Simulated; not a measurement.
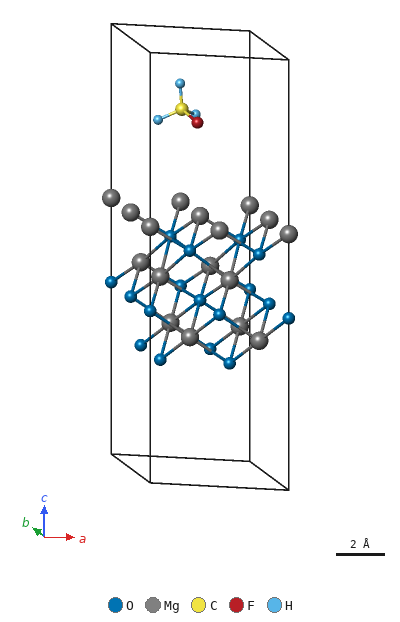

**Figure 1.** The structure as given in the input (ball-and-stick view of the cell of the calculation, with the vacuum cut short, seen slightly off an axis). An atom can appear more than once, as a periodic image.

Mg12H3CO12F: single-point calculation (part 1 of 2)

The run: single-point calculation of Mg12H3CO12F (slab, 29 atoms in the cell). Method and program: DFT PBE, scalar-relativistic, plane waves, PAW, no spin polarisation.

The structure derives from an entry of the Crystallography Open Database. It belongs to a series of runs on one base structure; here: the whole at its places in the relaxed adsorbed structure.

Input file:
```yaml
crystal:
  lattice:
    - [6.0158464379, 0.0, 0.0]
    - [-3.007923219, 5.2098758405, 0.0]
    - [0.0, 0.0, 25.8928975599]
  atoms:
    - { symbol: O, position: [0.1666666667, 0.3333333333, 0.308965035] }
    - { symbol: O, position: [0.1666666667, 0.8333333333, 0.308965035] }
    - { symbol: O, position: [0.6666666667, 0.3333333333, 0.308965035] }
    - { symbol: O, position: [0.6666666667, 0.8333333333, 0.308965035] }
    - { symbol: Mg, position: [0.3333333333, 0.1666666667, 0.3563903766] }
    - { symbol: Mg, position: [0.3333333333, 0.6666666667, 0.3563903766] }
    - { symbol: Mg, position: [0.8333333333, 0.1666666667, 0.3563903766] }
    - { symbol: Mg, position: [0.8333333333, 0.6666666667, 0.3563903766] }
    - { symbol: O, position: [0.5, 0.5, 0.4038157182] }
    - { symbol: O, position: [0.5, 0.0, 0.4038157182] }
    - { symbol: O, position: [0.0, 0.5, 0.4038157182] }
    - { symbol: O, position: [0.0, 0.0, 0.4038157182] }
    - { symbol: Mg, position: [0.6666906467, 0.3333765035, 0.4469677377] }
    - { symbol: Mg, position: [0.6666848579, 0.8332970427, 0.4469654053] }
    - { symbol: Mg, position: [0.1666715293, 0.3333370962, 0.4469781517] }
    - { symbol: Mg, position: [0.1666194228, 0.8333034189, 0.446951624] }
    - { symbol: O, position: [0.8332054182, 0.6665477888, 0.5001753479] }
    - { symbol: O, position: [0.8333726885, 0.16662304, 0.5000471319] }
    - { symbol: O, position: [0.3333449263, 0.6664765164, 0.5001480511] }
    - { symbol: O, position: [0.3333210597, 0.1667170622, 0.5002909826] }
    - { symbol: Mg, position: [2.57232e-05, 0.4998783452, 0.5436080006] }
    - { symbol: Mg, position: [-0.0002292387, -0.0001017466, 0.5437469829] }
    - { symbol: Mg, position: [0.5000097842, 0.5000644083, 0.543882612] }
    - { symbol: Mg, position: [0.5001089269, -0.0002085714, 0.5436003935] }
    - { symbol: C, position: [0.4186834407, 0.6753588974, 0.711899617] }
    - { symbol: F, position: [0.4769525699, 0.4833977269, 0.6994894674] }
    - { symbol: H, position: [0.5701649555, 0.8592059531, 0.6963951405] }
    - { symbol: H, position: [0.2330320319, 0.6259167122, 0.6944563296] }
    - { symbol: H, position: [0.4088903194, 0.6859542751, 0.754127894] }
basis:
  ecutwfc: 420
kpoints:
  mp_grid: { grid: [3, 3, 1] }
hamiltonian:
  xc: pbe
scf:
  occupations: { method: gaussian, width: 0.05 }
output:
  forces: true
  eigenvalues: true
  write_density: true
  volumetric_format: npy
efield:
  axis: 3
  dipole_correction: true
  ramp_width: 0.04
```

Launch command:
```bash
dft run input.yaml --threads 4 --pin off --max-ram 10240MiB --backend cpu --events-out ev --progress --plain --runs-dir out
```

Log:
```
Engine: dft, x86_64-unknown-linux-gnu
Pseudopotentials: kind: paw
Pseudopotential: O, paw, valence charge 6, recommended cutoff 420 eV (normal), O.paw
Pseudopotential: Mg, paw, valence charge 10, recommended cutoff 420 eV (normal), Mg.paw
Pseudopotential: C, paw, valence charge 4, recommended cutoff 420 eV (normal), C.paw
Pseudopotential: F, paw, valence charge 7, recommended cutoff 420 eV (normal), F.paw
Pseudopotential: H, paw, valence charge 1, recommended cutoff 420 eV (normal), H.paw
Functional definition: PBE
  parameter kappa = 0.804
  parameter beta = 0.06672455060314922
  exchange = pbe_x(kappa = kappa, mu = beta*pi^2/3)
  correlation = pbe_c(beta = beta)
Crystal: 29 atoms, lattice volume = 811.530 Å³
Basis set: ecut = 420 eV, 15801 PW (Γ), exchange–correlation on 90×90×360 points (8 copies of the dense FFT grid, shifted against one another)
Bands: 132, of which v1, the nominal top of the filled ones, is band 103 counted from 1 (102 counted from 0)
Symmetry: 1 space group operations
Space group: P1 (ITA 1), of the structure as read, at distance tolerance 9.3e-5 Å
k-points: 5 of 9 (time reversal used)
Non-local potential: O, projectors of the file, l = 0: 2, l = 1: 2, l = 2: 1
Non-local potential: Mg, projectors of the file, l = 0: 3, l = 1: 2, l = 2: 1
Non-local potential: C, projectors of the file, l = 0: 2, l = 1: 2, l = 2: 1
Non-local potential: F, projectors of the file, l = 0: 2, l = 1: 2, l = 2: 1
Non-local potential: H, projectors of the file, l = 0: 2, l = 1: 1
PAW form: soft (Blöchl's): semilocal exchange-correlation on the pseudo side does not see the compensation charge
PAW one-centre angular grid: O, 110 points (default); XC on 64 Gauss nodes
PAW one-centre angular grid: Mg, 110 points (default); XC on 64 Gauss nodes
PAW one-centre angular grid: C, 110 points (default); XC on 64 Gauss nodes
PAW one-centre angular grid: F, 110 points (default); XC on 64 Gauss nodes
PAW one-centre angular grid: H, 110 points (default); XC on 64 Gauss nodes
Initial density: superposition of atomic densities (neutral atoms: chi_scale 0, normalization atom), corrected by the library's trained network
Initial wavefunctions: pseudopotential atomic-orbital guess
Functional: x = pbe(κ = 0.804, μ = 0.2195149727645171), c = pbe(β = 0.06672455060314922)
SCF iter   1: F=—  HF=-31016.125203 eV  |F-HF|=—  |Δ(HF+E_count)|=         —  Δρ=2.05e-2  dr2=4.34e1  ethr=1.77e-3  p=0.783 e·Å  D=1.75e-1 V/Å  ΔV_dip=-4.52 eV  dr2_dipole=1.73e1  V_vac-E_F(+/−)=5.01/9.53 eV  ⟨swp⟩=9.6  Hψ=3398  notcnv=0  defer=80
efield: sawtooth ramp at fractional position 0.0115 (placed from the atoms, in the widest stretch of the axis that holds none; the zero of the levels goes with the place), width 0.0400; the density the first Hamiltonian is built on has a dipole p = 0.783 e·Å; the dipole correction subtracts the counter field D = 1.75e-1 V/Å, which shifts the + side's vacuum level by -4.52 eV against the − side's; the planar-averaged density in the ramp window peaks in size at 2.1e-5 e/Å³
preconditioner: auto → LDOS  [insulator: Δε(μ)=0.248 eV  Ē_g=12.864 eV  σ=0.050 eV  W_gap=0.83  n_scr=136 (ndim 8)  ℏωp=13.5 eV  f_vac=0.586  D(μ)=9.42/eV (n_scr^D=52)  ε∞_Penn≈2.1  β→1.0]
SCF iter   2: F=—  HF=-31198.072421 eV  |F-HF|=—  |Δ(HF+E_count)|=    1.82e2  Δρ=2.17e-1  dr2=7.49e3  ethr=1.77e-3  p=3.427 e·Å  D=7.64e-1 V/Å  ΔV_dip=-19.78 eV  dr2_dipole=6.97e3  V_vac-E_F(+/−)=-3.30/16.48 eV  ⟨swp⟩=7.2  Hψ=1673  notcnv=0  defer=110  recentre
SCF iter   3: F=—  HF=-31015.301493 eV  |F-HF|=—  |Δ(HF+E_count)|=    1.83e2  Δρ=4.20e-3  dr2=2.83e0  ethr=1.77e-3  p=0.879 e·Å  D=1.96e-1 V/Å  ΔV_dip=-5.08 eV  dr2_dipole=1.11e0  V_vac-E_F(+/−)=4.59/9.67 eV  ⟨swp⟩=3.4  Hψ=1407  notcnv=0  defer=110
SCF iter   4: F=—  HF=-31015.245254 eV  |F-HF|=—  |Δ(HF+E_count)|=   5.62e-2  Δρ=3.63e-3  dr2=2.59e0  ethr=1.37e-3  p=0.798 e·Å  D=1.78e-1 V/Å  ΔV_dip=-4.61 eV  dr2_dipole=1.16e0  V_vac-E_F(+/−)=5.08/9.69 eV  ⟨swp⟩=1.8  Hψ=771  notcnv=0  defer=110
SCF iter   5: F=—  HF=-31015.290884 eV  |F-HF|=—  |Δ(HF+E_count)|=   4.56e-2  Δρ=1.49e-2  dr2=1.11e1  ethr=1.26e-3  p=0.698 e·Å  D=1.56e-1 V/Å  ΔV_dip=-4.03 eV  dr2_dipole=3.16e0  V_vac-E_F(+/−)=5.78/9.81 eV  ⟨swp⟩=2.6  Hψ=787  notcnv=0  defer=110  recentre
SCF iter   6: F=—  HF=-31015.290077 eV  |F-HF|=—  |Δ(HF+E_count)|=   8.07e-4  Δρ=4.55e-3  dr2=3.44e0  ethr=1.26e-3  p=0.727 e·Å  D=1.62e-1 V/Å  ΔV_dip=-4.20 eV  dr2_dipole=1.66e0  V_vac-E_F(+/−)=5.58/9.78 eV  ⟨swp⟩=2.4  Hψ=695  notcnv=0  defer=110
SCF iter   7: F=—  HF=-31015.240844 eV  |F-HF|=—  |Δ(HF+E_count)|=   4.92e-2  Δρ=4.41e-3  dr2=2.24e0  ethr=1.26e-3  p=0.569 e·Å  D=1.27e-1 V/Å  ΔV_dip=-3.28 eV  dr2_dipole=1.42e0  V_vac-E_F(+/−)=6.62/9.91 eV  ⟨swp⟩=1.6  Hψ=770  notcnv=0  defer=115
SCF iter   8: F=—  HF=-31015.391041 eV  |F-HF|=—  |Δ(HF+E_count)|=   1.50e-1  Δρ=1.26e-2  dr2=1.14e1  ethr=1.09e-3  p=0.651 e·Å  D=1.45e-1 V/Å  ΔV_dip=-3.76 eV  dr2_dipole=3.20e0  V_vac-E_F(+/−)=6.25/10.02 eV  ⟨swp⟩=1.6  Hψ=632  notcnv=0  defer=116  recentre
SCF iter   9: F=—  HF=-31015.276907 eV  |F-HF|=—  |Δ(HF+E_count)|=   1.14e-1  Δρ=1.22e-2  dr2=1.10e1  ethr=1.09e-3  p=0.687 e·Å  D=1.53e-1 V/Å  ΔV_dip=-3.96 eV  dr2_dipole=3.24e0  V_vac-E_F(+/−)=6.06/10.03 eV  ⟨swp⟩=1.8  Hψ=845  notcnv=0  defer=113
SCF iter  10: F=—  HF=-31015.209295 eV  |F-HF|=—  |Δ(HF+E_count)|=   6.76e-2  Δρ=1.13e-2  dr2=1.05e1  ethr=1.09e-3  p=0.830 e·Å  D=1.85e-1 V/Å  ΔV_dip=-4.79 eV  dr2_dipole=3.49e0  V_vac-E_F(+/−)=5.28/10.07 eV  ⟨swp⟩=2.4  Hψ=687  notcnv=0  defer=113
SCF iter  11: F=—  HF=-31015.094067 eV  |F-HF|=—  |Δ(HF+E_count)|=   1.15e-1  Δρ=3.03e-3  dr2=6.21e-1  ethr=1.09e-3  p=0.974 e·Å  D=2.17e-1 V/Å  ΔV_dip=-5.63 eV  dr2_dipole=2.62e-1  V_vac-E_F(+/−)=4.39/10.01 eV  ⟨swp⟩=2.0  Hψ=775  notcnv=0  defer=110
SCF iter  12: F=—  HF=-31015.141675 eV  |F-HF|=—  |Δ(HF+E_count)|=   4.76e-2  Δρ=9.90e-3  dr2=8.13e0  ethr=3.01e-4  p=1.040 e·Å  D=2.32e-1 V/Å  ΔV_dip=-6.00 eV  dr2_dipole=3.13e0  V_vac-E_F(+/−)=4.06/10.07 eV  ⟨swp⟩=2.0  Hψ=701  notcnv=0  defer=114  recentre
SCF iter  13: F=—  HF=-31015.094554 eV  |F-HF|=—  |Δ(HF+E_count)|=   4.71e-2  Δρ=3.20e-3  dr2=8.64e-1  ethr=3.01e-4  p=1.031 e·Å  D=2.30e-1 V/Å  ΔV_dip=-5.95 eV  dr2_dipole=3.29e-1  V_vac-E_F(+/−)=4.09/10.04 eV  ⟨swp⟩=1.2  Hψ=549  notcnv=0  defer=114
SCF iter  14: F=—  HF=-31015.090015 eV  |F-HF|=—  |Δ(HF+E_count)|=   4.54e-3  Δρ=2.21e-4  dr2=3.12e-3  ethr=3.01e-4  p=1.030 e·Å  D=2.30e-1 V/Å  ΔV_dip=-5.94 eV  dr2_dipole=9.77e-4  V_vac-E_F(+/−)=4.08/10.03 eV  ⟨swp⟩=1.0  Hψ=760  notcnv=0  defer=114
SCF iter  15: F=—  HF=-31015.089801 eV  |F-HF|=—  |Δ(HF+E_count)|=   2.14e-4  Δρ=2.89e-4  dr2=5.72e-3  ethr=1.51e-6  p=1.031 e·Å  D=2.30e-1 V/Å  ΔV_dip=-5.95 eV  dr2_dipole=2.29e-3  V_vac-E_F(+/−)=4.07/10.03 eV  ⟨swp⟩=2.0  Hψ=782  notcnv=0  defer=114
SCF iter  16: F=—  HF=-31015.089805 eV  |F-HF|=—  |Δ(HF+E_count)|=   3.55e-6  Δρ=1.61e-4  dr2=1.56e-3  ethr=1.51e-6  p=1.033 e·Å  D=2.30e-1 V/Å  ΔV_dip=-5.96 eV  dr2_dipole=5.99e-4  V_vac-E_F(+/−)=4.07/10.03 eV  ⟨swp⟩=1.2  Hψ=548  notcnv=0  defer=114
SCF iter  17: F=—  HF=-31015.089805 eV  |F-HF|=—  |Δ(HF+E_count)|=   9.17e-8  Δρ=4.36e-5  dr2=3.90e-5  ethr=7.55e-7  p=1.033 e·Å  D=2.30e-1 V/Å  ΔV_dip=-5.96 eV  dr2_dipole=1.23e-5  V_vac-E_F(+/−)=4.07/10.03 eV  ⟨swp⟩=1.8  Hψ=604  notcnv=0  defer=114
SCF iter  18: F=—  HF=-31015.089946 eV  |F-HF|=—  |Δ(HF+E_count)|=   1.41e-4  Δρ=1.71e-5  dr2=4.34e-6  ethr=1.89e-8  p=1.033 e·Å  D=2.30e-1 V/Å  ΔV_dip=-5.96 eV  dr2_dipole=9.44e-7  V_vac-E_F(+/−)=4.07/10.03 eV  ⟨swp⟩=2.0  Hψ=827  notcnv=0  defer=114
SCF iter  19: F=—  HF=-31015.089948 eV  |F-HF|=—  |Δ(HF+E_count)|=   1.61e-6  Δρ=6.74e-6  dr2=7.56e-7  ethr=2.11e-9  p=1.033 e·Å  D=2.30e-1 V/Å  ΔV_dip=-5.96 eV  dr2_dipole=5.39e-8  V_vac-E_F(+/−)=4.07/10.03 eV  ⟨swp⟩=2.0  Hψ=808  notcnv=0  defer=114
SCF iter  20: F=—  HF=-31015.089948 eV  |F-HF|=—  |Δ(HF+E_count)|=   8.34e-7  Δρ=6.51e-6  dr2=1.03e-6  ethr=3.67e-10  p=1.033 e·Å  D=2.30e-1 V/Å  ΔV_dip=-5.96 eV  dr2_dipole=2.97e-7  V_vac-E_F(+/−)=4.07/10.03 eV  ⟨swp⟩=2.2  Hψ=792  notcnv=0  defer=114
SCF iter  21: F=—  HF=-31015.089949 eV  |F-HF|=—  |Δ(HF+E_count)|=   1.71e-7  Δρ=4.18e-6  dr2=4.46e-7  ethr=3.67e-10  p=1.033 e·Å  D=2.30e-1 V/Å  ΔV_dip=-5.96 eV  dr2_dipole=1.18e-7  V_vac-E_F(+/−)=4.07/10.03 eV  ⟨swp⟩=2.0  Hψ=559  notcnv=0  defer=114
SCF iter  22: F=-31015.089949 eV  HF=-31015.089949 eV  |F-HF|=1.43e-8  |Δ(HF+E_count)|=   2.16e-7  Δρ=2.07e-6  dr2=8.59e-8  ethr=4.85e-11  p=1.033 e·Å  D=2.30e-1 V/Å  ΔV_dip=-5.96 eV  dr2_dipole=1.47e-8  V_vac-E_F(+/−)=4.07/10.03 eV  ⟨swp⟩=21.2  Hψ=4329  notcnv=0
SCF 1 converged in 22 iterations: F = -31015.089949 eV  dr2 = 8.59e-8
  greatest PAW one-centre occupation: 1.000 electrons in one spin orbital (limit 2), on the Mg atom at site 13 (counted from 0), in its partial waves of l = 0
```

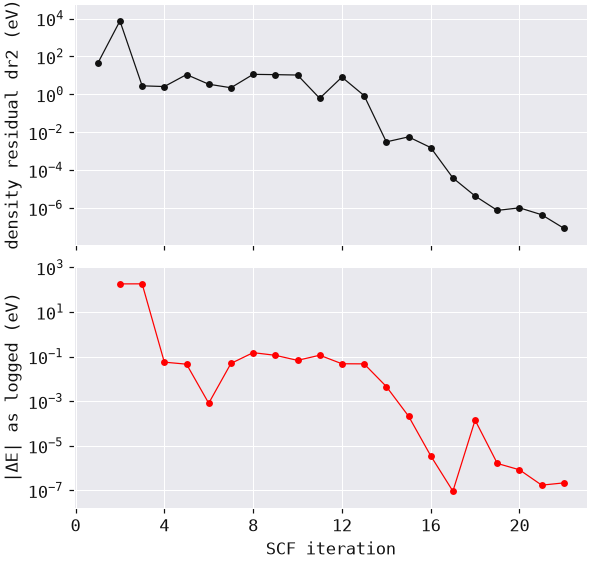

**Figure 2.** Convergence of the self-consistent field: density residual dr2 and size of the energy change against the SCF iteration. The residual falls unevenly and jumps up by a factor of two or more 4 times on the way down.

```
SCF converged after 22 iterations
Free energy (F): -31015.089949 eV
Harris-Foulkes:  -31015.089949 eV  (|F-HF|=1.43e-8)
Internal energy: -31015.055938 eV  (E = F + TS)
E sigma→0 (E₀):  -31015.072943 eV
Entropy (-TS):   -0.034011 eV (-1.173 meV/atom)
Fermi energy:    -1.324198 eV
Dipole field:    D = 0.230396 V/Å  (p = 1.033281 e·Å, saw-weighted, corrected)
Work function:   Φ+ = 4.0667 eV   Φ− = 10.0323 eV
Levels:          The Fermi level and band energies are counted from a zero that moves with the ramp; work functions are not
--- Per-component energies (eV) ---
  E_band       = -5860.078086
  E_kinetic    = 3363.928910
  E_local      = -250551.924322  (includes V_loc(G=0)·N_el)
  E_nonlocal   = 1823.576747
  E_hartree    = 121008.491715
  E_xc         = -1397.564864
  E_vxc        = -1787.465210  (∫ρ·V_xc dr)
  E_paw        = -5698.768809  (= ΣΔE_a)
  E_vpaw       = -824.520312  (= ΣTr[D̂ρ^β])
  E_aug_tail   = 0.026744  (compensation charges beyond the density's cutoff)
  E_efield     = 0.119032  (sawtooth field / dipole correction)
  E_vefield    = 99.364281  (∫n·V_field dr)
  E_ewald      = 100437.058910
  E_smearing   = -0.034011  (= −TS)
  E_closure    = -0.000000  (closes the sum)
  Σ components = -31015.089949   (vs F -31015.089949, Δ=0.00e0)
```

Timing: the PBE single point behind this (29 atoms in its input) took 16 s of wall time on 4 threads of Intel Xeon 6975P-C (Granite Rapids), with a peak memory of 2.2 GiB. The host was shared, and the program was a development build.
